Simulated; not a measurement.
# Electron bands of NaI

NaI in the cubic space group Fm3̄m, with a = 6.528 Å. These bands were taken from a PBE calculation by the program (a plane-wave cutoff of 420 eV and 6 × 6 × 6 k-points). Dots are the computed points. Zero is the top of the valence band.

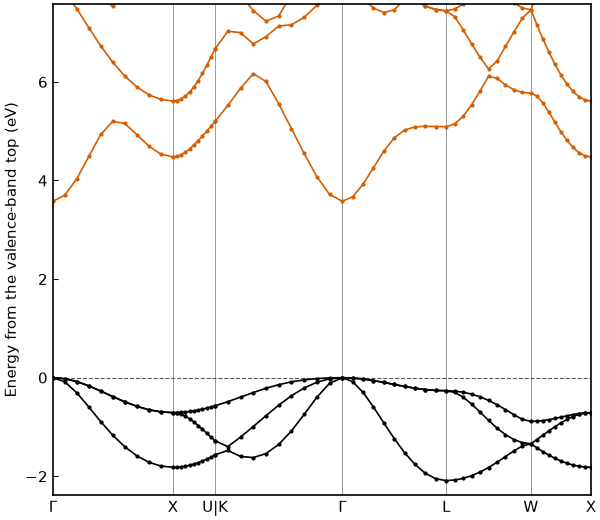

Both band edges lie at Γ on this path. The gap is 3.58 eV and direct on this path, to within 0.01 eV. The uppermost set of filled bands, three in number, spans 2.1 eV on these lines. Gaps from PBE tend to fall short of measured ones, often by a third or more. No spin–orbit coupling is included, which for I changes the bands noticeably.

| point | highest filled (eV) | lowest empty (eV) | difference (eV) |
| --- | --- | --- | --- |
| Γ | 0.00 | 3.58 | 3.58 |
| X | −0.71 | 4.48 | 5.19 |
| U | −0.57 | 5.20 | 5.77 |
| K | −0.57 | 5.20 | 5.77 |
| L | −0.27 | 5.09 | 5.36 |
| W | −0.89 | 5.77 | 6.66 |

The run (SCF and bands, PBE, NaI, 2 atoms, k-mesh 6×6×6, cutoff 420 eV) took 8.4 s on 1 × NVIDIA H100 80GB HBM3 (shared by up to 6 runs) with 3 threads of AMD EPYC 7R13 (Zen 3), shared host.
